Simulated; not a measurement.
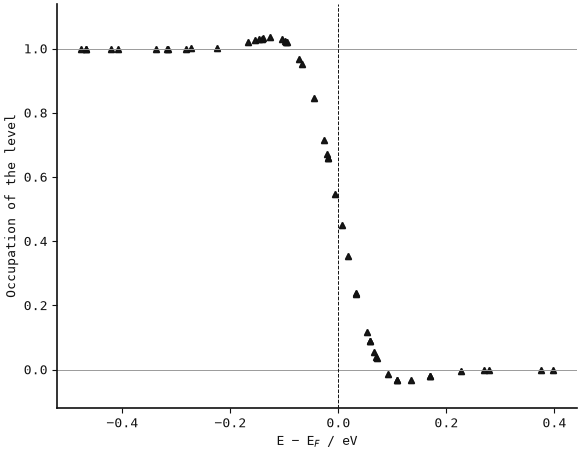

Occupations of the one-electron levels of the k mesh against their energy, from a run on VSb, space group P6_3/mmc, 4 atoms in the cell, with the program.

Which smearing scheme was used (Fermi-Dirac, Gaussian, Methfessel-Paxton or cold), and about what width?

Methfessel-Paxton smearing with a width of 0.1 eV. The occupations overshoot on both sides, up to 1.035 below the Fermi level and down to −0.033 above it; for the first-order scheme these extremes (±0.035) lie 1.22 widths, here 0.12 eV, from the Fermi level.

Timing: the run behind this (4 atoms in its input) took 85 s on one thread of Arm Neoverse V2. The host was shared, so the time is rough. The program was a development build.
